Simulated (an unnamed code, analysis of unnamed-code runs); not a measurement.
# Reproducing a measured local vibrational mode: Na-H pair in ZnO

Aim: the local vibrational mode of the Na-H pair in ZnO, to be set beside the measurement. Set-up: PBE, 72-site cell, PBE lattice, 420 eV, k: the single point 1/4 1/4 1/4, 17 sites displaced. The model is a cell of 72 host atoms with Na put on another atom's site and H put in between. The frequencies come from force constants among the defect atom and its neighbours, with the masses of the isotopes named.

**The experiment.** O-H stretch, 1H: 3304 cm⁻¹ at 9 K, by FTIR absorption (“Critical increase in Na-doping facilitates acceptor band movements that yields ~180 meV shallow hole conduction in ZnO bulk crystals”, 2017, pmc:5341155). The calculation is set beside it at the end.

Calculated with the unnamed code; plane-wave PAW DFT, PBE; relaxation of all atoms of a defect supercell.

## Step 1: Starting point

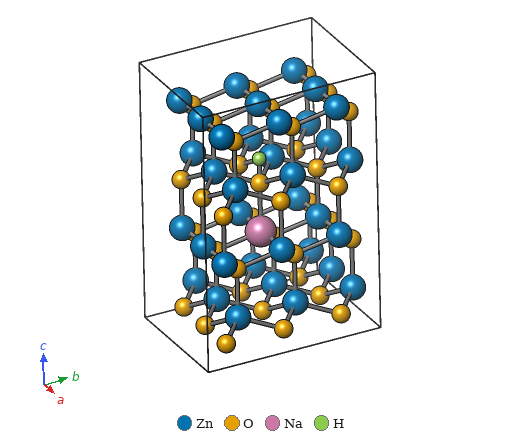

The cell as given, slightly off an axis (zinc blue, oxygen orange, sodium pink, hydrogen green).

The cell holds 73 atoms: 35 Zn, 36 O, 1 Na and 1 H. Its edges and angles: a = 9.839 Å, b = 9.839 Å, c = 10.587 Å, α = 90.0°, β = 90.0°, γ = 120.0°. It derives from ZnO (space group P6_3mc). Nearest the centre at fractional (0.556, 0.444, 0.642): O39 at 0.50 Å, H73 at 1.51 Å, Na38 at 1.51 Å, Zn61 at 2.21 Å, Zn29 at 2.21 Å, Zn37 at 2.21 Å, O60 at 2.86 Å, O28 at 2.86 Å.

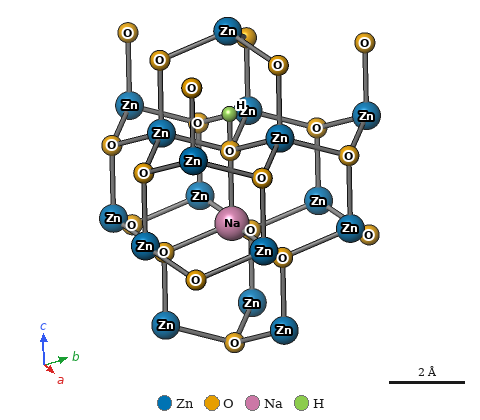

The atoms within 5 Å of the centre.

The host's primitive cell comes from a first run (plane-wave PAW DFT, PBE; relaxation of the host's cell and atoms): vectors of 3.280, 3.280 and 5.293 Å. That is 12.33 Å³ an atom, 3.6 % over the diffraction cell's volume. The supercell is built on it.

## Step 2: Relaxation, charge 0

Every later number rests on the structure around the defect, so the atoms are relaxed at the host's lattice first.

Contents of relax/input.yaml:

```yaml
relax:
  f_tol: 0.01
  max_steps: 80
  random_displacement: { amplitude: 0.02, seed: 938 }
crystal:
  lattice:
    - [9.83855992, 0.0, 0.0]
    - [-4.91927996, 8.52044283, 0.0]
    - [0.0, 0.0, 10.58650209]
  atoms:
    - { symbol: Zn, position: [0.111111111, 0.222222222, 0.249983552] }
    - { symbol: Zn, position: [0.222222222, 0.111111111, -1.6448e-05] }
    - { symbol: O, position: [0.222222222, 0.111111111, 0.189521448] }
    - { symbol: O, position: [0.111111111, 0.222222222, 0.439521448] }
    - { symbol: Zn, position: [0.111111111, 0.222222222, 0.749983552] }
    - { symbol: Zn, position: [0.222222222, 0.111111111, 0.499983552] }
    - { symbol: O, position: [0.222222222, 0.111111111, 0.689521448] }
    - { symbol: O, position: [0.111111111, 0.222222222, 0.939521448] }
    - { symbol: Zn, position: [0.111111111, 0.555555556, 0.249983552] }
    - { symbol: Zn, position: [0.222222222, 0.444444444, -1.6448e-05] }
    - { symbol: O, position: [0.222222222, 0.444444444, 0.189521448] }
    - { symbol: O, position: [0.111111111, 0.555555556, 0.439521448] }
    - { symbol: Zn, position: [0.111111111, 0.555555556, 0.749983552] }
    - { symbol: Zn, position: [0.222222222, 0.444444444, 0.499983552] }
    - { symbol: O, position: [0.222222222, 0.444444444, 0.689521448] }
    - { symbol: O, position: [0.111111111, 0.555555556, 0.939521448] }
    - { symbol: Zn, position: [0.111111111, 0.888888889, 0.249983552] }
    - { symbol: Zn, position: [0.222222222, 0.777777778, -1.6448e-05] }
    - { symbol: O, position: [0.222222222, 0.777777778, 0.189521448] }
    - { symbol: O, position: [0.111111111, 0.888888889, 0.439521448] }
    - { symbol: Zn, position: [0.111111111, 0.888888889, 0.749983552] }
    - { symbol: Zn, position: [0.222222222, 0.777777778, 0.499983552] }
    - { symbol: O, position: [0.222222222, 0.777777778, 0.689521448] }
    - { symbol: O, position: [0.111111111, 0.888888889, 0.939521448] }
    - { symbol: Zn, position: [0.444444444, 0.222222222, 0.249983552] }
    - { symbol: Zn, position: [0.555555556, 0.111111111, -1.6448e-05] }
    - { symbol: O, position: [0.555555556, 0.111111111, 0.189521448] }
    - { symbol: O, position: [0.444444444, 0.222222222, 0.439521448] }
    - { symbol: Zn, position: [0.444444444, 0.222222222, 0.749983552] }
    - { symbol: Zn, position: [0.555555556, 0.111111111, 0.499983552] }
    - { symbol: O, position: [0.555555556, 0.111111111, 0.689521448] }
    - { symbol: O, position: [0.444444444, 0.222222222, 0.939521448] }
    - { symbol: Zn, position: [0.444444444, 0.555555556, 0.249983552] }
    - { symbol: Zn, position: [0.555555556, 0.444444444, -1.6448e-05] }
    - { symbol: O, position: [0.555555556, 0.444444444, 0.189521448] }
    - { symbol: O, position: [0.444444444, 0.555555556, 0.439521448] }
    - { symbol: Zn, position: [0.444444444, 0.555555556, 0.749983552] }
    - { symbol: Na, position: [0.555555556, 0.444444444, 0.499983552] }
    - { symbol: O, position: [0.555555556, 0.444444444, 0.689521448] }
    - { symbol: O, position: [0.444444444, 0.555555556, 0.939521448] }
    - { symbol: Zn, position: [0.444444444, 0.888888889, 0.249983552] }
    - { symbol: Zn, position: [0.555555556, 0.777777778, -1.6448e-05] }
    - { symbol: O, position: [0.555555556, 0.777777778, 0.189521448] }
    - { symbol: O, position: [0.444444444, 0.888888889, 0.439521448] }
    - { symbol: Zn, position: [0.444444444, 0.888888889, 0.749983552] }
    - { symbol: Zn, position: [0.555555556, 0.777777778, 0.499983552] }
    - { symbol: O, position: [0.555555556, 0.777777778, 0.689521448] }
    - { symbol: O, position: [0.444444444, 0.888888889, 0.939521448] }
    - { symbol: Zn, position: [0.777777778, 0.222222222, 0.249983552] }
    - { symbol: Zn, position: [0.888888889, 0.111111111, -1.6448e-05] }
    - { symbol: O, position: [0.888888889, 0.111111111, 0.189521448] }
    - { symbol: O, position: [0.777777778, 0.222222222, 0.439521448] }
    - { symbol: Zn, position: [0.777777778, 0.222222222, 0.749983552] }
    - { symbol: Zn, position: [0.888888889, 0.111111111, 0.499983552] }
    - { symbol: O, position: [0.888888889, 0.111111111, 0.689521448] }
    - { symbol: O, position: [0.777777778, 0.222222222, 0.939521448] }
    - { symbol: Zn, position: [0.777777778, 0.555555556, 0.249983552] }
    - { symbol: Zn, position: [0.888888889, 0.444444444, -1.6448e-05] }
    - { symbol: O, position: [0.888888889, 0.444444444, 0.189521448] }
    - { symbol: O, position: [0.777777778, 0.555555556, 0.439521448] }
    - { symbol: Zn, position: [0.777777778, 0.555555556, 0.749983552] }
    - { symbol: Zn, position: [0.888888889, 0.444444444, 0.499983552] }
    - { symbol: O, position: [0.888888889, 0.444444444, 0.689521448] }
    - { symbol: O, position: [0.777777778, 0.555555556, 0.939521448] }
    - { symbol: Zn, position: [0.777777778, 0.888888889, 0.249983552] }
    - { symbol: Zn, position: [0.888888889, 0.777777778, -1.6448e-05] }
    - { symbol: O, position: [0.888888889, 0.777777778, 0.189521448] }
    - { symbol: O, position: [0.777777778, 0.888888889, 0.439521448] }
    - { symbol: Zn, position: [0.777777778, 0.888888889, 0.749983552] }
    - { symbol: Zn, position: [0.888888889, 0.777777778, 0.499983552] }
    - { symbol: O, position: [0.888888889, 0.777777778, 0.689521448] }
    - { symbol: O, position: [0.777777778, 0.888888889, 0.939521448] }
    - { symbol: H, position: [0.555555999, 0.444444001, 0.784609448] }
basis:
  ecutwfc: 420
  xc_grid: 2
hamiltonian:
  xc: pbe
kpoints:
  mp_grid: { grid: [1, 1, 1], shift: [0.25, 0.25, 0.25] }
scf:
  occupations: { method: fermi_dirac, width: 0.01 }
  max_iter: 120
output:
  forces: true
checkpoint:
  write: "../relax.run"
  compress: false
  write_wavefunctions: true
  write_every: 100000
```

Launch:

```
dft run input.yaml --threads 4 --pin off --max-ram 7536MiB --backend cpu --events-out ev --progress --plain --runs-dir out
```

Numbers of over 12 decimals in the logs are rounded to 6 here.

What it wrote:

```text
[... repeated set-up lines and file paths are left out, and long positions are rounded to six places ...]
Engine: dft, aarch64-unknown-linux-gnu
Pseudopotentials: kind: paw
Pseudopotential: Zn, paw, valence charge 12, recommended cutoff 420 eV (normal), Zn.paw
Pseudopotential: O, paw, valence charge 6, recommended cutoff 420 eV (normal), O.paw
Pseudopotential: Na, paw, valence charge 9, recommended cutoff 420 eV (normal), Na.paw
Pseudopotential: H, paw, valence charge 1, recommended cutoff 420 eV (normal), H.paw
Functional definition: PBE
  parameter kappa = 0.804
  parameter beta = 0.066725
  exchange = pbe_x(kappa = kappa, mu = beta*pi^2/3)
  correlation = pbe_c(beta = beta)
Crystal: 73 atoms, lattice volume = 887.455 Å³
Basis set: ecut = 420 eV, 17351 PW (Γ), exchange–correlation on 144×144×144 points (8 copies of the dense FFT grid, shifted against one another)
Bands: 396, of which v1, the nominal top of the filled ones, is band 323 counted from 1 (322 counted from 0)
Symmetry: 1 space group operations
k-points: 1
Non-local potential: Zn, projectors of the file, l = 0: 2, l = 1: 2, l = 2: 3, l = 3: 1
Non-local potential: O, projectors of the file, l = 0: 2, l = 1: 2, l = 2: 1
Non-local potential: Na, projectors of the file, l = 0: 3, l = 1: 2, l = 2: 1
Non-local potential: H, projectors of the file, l = 0: 2, l = 1: 1
PAW form: soft (Blöchl's): semilocal exchange-correlation on the pseudo side does not see the compensation charge
PAW one-centre angular grid: Zn, 590 points (default); XC on 64 Gauss nodes
PAW one-centre angular grid: O, 110 points (default); XC on 64 Gauss nodes
PAW one-centre angular grid: Na, 110 points (default); XC on 64 Gauss nodes
PAW one-centre angular grid: H, 110 points (default); XC on 64 Gauss nodes
Initial density: superposition of atomic densities (neutral atoms: chi_scale 0, normalization atom), corrected by the library's trained network
Initial wavefunctions: pseudopotential atomic-orbital guess
Functional: x = pbe(κ = 0.804, μ = 0.219515), c = pbe(β = 0.066725)
SCF iter   1: F=—  HF=-138108.119521 eV  |F-HF|=—  |Δ(HF+E_count)|=         —  Δρ=2.12e-3  dr2=3.14e-2  ethr=1.77e-3  ⟨swp⟩=6.0  Hψ=1641  notcnv=0  defer=7
preconditioner: auto → Resta (q_TF=auto, 2.588 Å⁻¹)  ε∞=7.3  [insulator: Δε(μ)=1.940 eV  Ē_g=12.638 eV  σ=0.010 eV  W_gap=1.00  n_scr=242 (ndim 8)  ℏωp=31.6 eV  f_vac=0.045  D(μ)=0.00/eV (n_scr^D=0)  ε∞_Penn≈7.3]
SCF iter   2: F=—  HF=-138108.117868 eV  |F-HF|=—  |Δ(HF+E_count)|=   1.65e-3  Δρ=1.01e-3  dr2=6.64e-3  ethr=4.86e-6  ⟨swp⟩=2.0  Hψ=783  notcnv=0  defer=69
SCF iter   3: F=—  HF=-138108.119135 eV  |F-HF|=—  |Δ(HF+E_count)|=   1.27e-3  Δρ=4.25e-4  dr2=2.50e-3  ethr=1.03e-6  ⟨swp⟩=2.0  Hψ=622  notcnv=0  defer=69
SCF iter   4: F=—  HF=-138108.119228 eV  |F-HF|=—  |Δ(HF+E_count)|=   9.30e-5  Δρ=1.69e-4  dr2=3.08e-4  ethr=3.88e-7  ⟨swp⟩=2.0  Hψ=614  notcnv=0  defer=69
SCF iter   5: F=—  HF=-138108.119626 eV  |F-HF|=—  |Δ(HF+E_count)|=   3.98e-4  Δρ=8.46e-5  dr2=7.83e-5  ethr=4.78e-8  ⟨swp⟩=2.0  Hψ=650  notcnv=0  defer=69
SCF iter   6: F=—  HF=-138108.119632 eV  |F-HF|=—  |Δ(HF+E_count)|=   6.13e-6  Δρ=3.94e-5  dr2=1.39e-5  ethr=1.21e-8  ⟨swp⟩=2.0  Hψ=649  notcnv=0  defer=69
SCF iter   7: F=-138108.119631 eV  HF=-138108.119631 eV  |F-HF|=9.29e-8  |Δ(HF+E_count)|=   1.64e-6  Δρ=1.64e-5  dr2=2.19e-6  ethr=3.87e-10  ⟨swp⟩=3.0  Hψ=1484  notcnv=0
SCF 1 converged in 7 iterations: F = -138108.119631 eV  dr2 = 2.19e-6
  greatest PAW one-centre occupation: 1.001 electrons in one spin orbital (limit 2), on the Na atom at site 37 (counted from 0), in its partial waves of l = 1
relax step   1: F+E_penalty+E_count = -138108.11963092 eV  Δ(F+E_penalty+E_count) = +0.000e0 eV  max|allowed force component| = 2.444e0 eV/Å  Δτ_max = 0.0000 Å  (7 SCF iters, dr2 threshold 2.50e-6 eV, accepted)
[... the SCF cycles and remarks between the steps are left out from here to the last step ...]
relax step   2: F+E_penalty+E_count = -138109.37900525 eV  Δ(F+E_penalty+E_count) = -1.259e0 eV  max|allowed force component| = 1.824e0 eV/Å  Δτ_max = 0.1297 Å  (7 SCF iters, dr2 threshold 1.00e-4 eV, accepted)
relax step   3: F+E_penalty+E_count = -138110.07643702 eV  Δ(F+E_penalty+E_count) = -6.974e-1 eV  max|allowed force component| = 2.123e-1 eV/Å  Δτ_max = 0.1985 Å  (7 SCF iters, dr2 threshold 1.00e-4 eV, accepted)
relax step   4: F+E_penalty+E_count = -138110.10303121 eV  Δ(F+E_penalty+E_count) = -2.659e-2 eV  max|allowed force component| = 6.436e-2 eV/Å  Δτ_max = 0.0443 Å  (7 SCF iters, dr2 threshold 2.82e-6 eV, accepted)
relax step   5: F+E_penalty+E_count = -138110.10434410 eV  Δ(F+E_penalty+E_count) = -1.313e-3 eV  max|allowed force component| = 1.347e-2 eV/Å  Δτ_max = 0.0078 Å  (7 SCF iters, dr2 threshold 2.59e-7 eV, accepted)
SCF iter   1: F=—  HF=-138110.104440 eV  |F-HF|=—  |Δ(HF+E_count)|=         —  Δρ=2.81e-4  dr2=3.24e-4  ethr=4.11e-7  ⟨swp⟩=5.0  Hψ=1100  notcnv=0  defer=67
SCF iter   2: F=—  HF=-138110.104320 eV  |F-HF|=—  |Δ(HF+E_count)|=   1.19e-4  Δρ=1.37e-4  dr2=7.89e-5  ethr=5.02e-8  ⟨swp⟩=3.0  Hψ=778  notcnv=0  defer=67
SCF iter   3: F=—  HF=-138110.104602 eV  |F-HF|=—  |Δ(HF+E_count)|=   2.82e-4  Δρ=3.02e-5  dr2=7.97e-6  ethr=1.22e-8  ⟨swp⟩=2.0  Hψ=652  notcnv=0  defer=67
SCF iter   4: F=—  HF=-138110.104601 eV  |F-HF|=—  |Δ(HF+E_count)|=   7.49e-7  Δρ=1.26e-5  dr2=1.65e-6  ethr=1.23e-9  ⟨swp⟩=3.0  Hψ=652  notcnv=0  defer=67
SCF iter   5: F=—  HF=-138110.104601 eV  |F-HF|=—  |Δ(HF+E_count)|=   3.61e-8  Δρ=7.46e-6  dr2=4.69e-7  ethr=2.56e-10  ⟨swp⟩=2.0  Hψ=651  notcnv=0  defer=67
SCF iter   6: F=—  HF=-138110.104601 eV  |F-HF|=—  |Δ(HF+E_count)|=   1.48e-7  Δρ=2.51e-6  dr2=1.03e-7  ethr=7.26e-11  ⟨swp⟩=3.0  Hψ=652  notcnv=0  defer=67
SCF iter   7: F=-138110.104601 eV  HF=-138110.104601 eV  |F-HF|=8.96e-9  |Δ(HF+E_count)|=   7.95e-9  Δρ=1.33e-6  dr2=2.55e-8  ethr=1.55e-11  ⟨swp⟩=4.0  Hψ=1239  notcnv=0
SCF 6 converged in 7 iterations: F = -138110.104601 eV  dr2 = 2.55e-8
relax step   6: F+E_penalty+E_count = -138110.10460105 eV  Δ(F+E_penalty+E_count) = -2.569e-4 eV  max|allowed force component| = 7.089e-3 eV/Å  Δτ_max = 0.0034 Å  (7 SCF iters, accepted)
NSCF: frozen V_eff on 1 k-points
the band table was solved once a step of the walk had ended and its energy, with any forces and stress, was formed, with the checks that follow a solve (1346 applications of the Hamiltonian). They found nothing against the state; [...]
SCF converged after 7 iterations
Free energy (F): -138110.104601 eV
Harris-Foulkes:  -138110.104601 eV  (|F-HF|=8.96e-9)
Internal energy: -138110.104601 eV  (E = F + TS)
E sigma→0 (E₀):  -138110.104601 eV
Fermi energy:    7.714394 eV
--- Per-component energies (eV) ---
  E_band       = 671.376455
  E_kinetic    = 10994.764564
  E_local      = -72838.795163  (includes V_loc(G=0)·N_el)
  E_nonlocal   = 23528.766904
  E_hartree    = 29835.887542
  E_xc         = -7464.685995
  E_vxc        = -5219.528511  (∫ρ·V_xc dr)
  E_paw        = -70078.625251  (= ΣΔE_a)
  E_vpaw       = -15465.682260  (= ΣTr[D̂ρ^β])
  E_aug_tail   = 0.073942  (compensation charges beyond the density's cutoff)
  E_ewald      = -52087.491145
  E_smearing   = -0.000000  (= −TS)
  E_closure    = 0.000000  (closes the sum)
  Σ components = -138110.104601   (vs F -138110.104601, Δ=0.00e0)
--- Forces (eV/Å), atoms counted from 1 ---
  atom   1  Zn    -0.00110130    -0.00260292    -0.00000120
  atom   2  Zn    -0.00089107    -0.00376878     0.00025467
  [... 25 atoms left out ...]
  atom  28  O      0.00057902     0.00401153     0.00246432
  atom  29  Zn    -0.00119193     0.00388099    -0.00384407
  [... 1 atom left out ...]
  atom  31  O      0.00159055    -0.00131735     0.00004390
  [... 4 atoms left out ...]
  atom  36  O      0.00138047    -0.00009494    -0.00000905
  atom  37  Zn    -0.00038999     0.00160802     0.00049848
  atom  38  Na    -0.00062552    -0.00040357    -0.00199321
  atom  39  O      0.00708914    -0.00355629     0.00556872
  [... 20 atoms left out ...]
  atom  60  O     -0.00182404    -0.00043321     0.00396451
  atom  61  Zn    -0.00406987    -0.00186853    -0.00469513
  [... 11 atoms left out ...]
  atom  73  H     -0.00463914     0.00203546    -0.00595608
  max |Σ_I F_I| component: 4.67e-4 eV/Å
--- Band table (eV) ---
  k-point 0: bands = ["-42.3683", "-14.3905", "-14.3339", "-14.3332", [... 388 left out ...] "16.6234", "16.6678", "16.7874", "16.8421"]
--- Relaxed structure (6 steps of the walk, 6 accepted, 0 SCFs on fresh bases) ---
  F+E_penalty+E_count = -138110.10460105 eV   max|allowed force component| = 7.089e-3 eV/Å
  atoms:
    - { symbol: Zn, position: [0.111086, 0.222769, 0.249022] }
    - { symbol: Zn, position: [0.221730, 0.110964, 8.507172614473741e-5] }
    [... 25 atoms left out ...]
    - { symbol: O, position: [0.435615, 0.204138, 0.436830] }
    - { symbol: Zn, position: [0.431704, 0.197382, 0.751383] }
    [... 1 atom left out ...]
    - { symbol: O, position: [0.557417, 0.110399, 0.687604] }
    [... 4 atoms left out ...]
    - { symbol: O, position: [0.435935, 0.564251, 0.436887] }
    - { symbol: Zn, position: [0.432022, 0.568300, 0.751548] }
    - { symbol: Na, position: [0.555816, 0.444296, 0.508348] }
    - { symbol: O, position: [0.555516, 0.444720, 0.723176] }
    [... 20 atoms left out ...]
    - { symbol: O, position: [0.795958, 0.564455, 0.436888] }
    - { symbol: Zn, position: [0.802683, 0.568489, 0.751495] }
    [... 11 atoms left out ...]
    - { symbol: H, position: [0.555624, 0.444096, 0.815819] }
```

Run time: 2.4 min. Hardware: 4 threads of Arm Neoverse V1, shared host; peak memory 2.2 GiB; 9.1 min of CPU time.

[end of part 1 of 2]

[Logs are printed without paths, hosts, clocks, repeated set-up lines and the standing remarks that a program may print on its own settings, such as how far it seeks lower states.]

[Hosts, paths, dates, database ids (printed as entryN), source tags and the programs' standing remarks are cut or masked in the printed files.]

[For some hosts the program warned that the k-mesh of the response run may be too coarse for force constants and the static dielectric constant; such warnings are not shown here.]
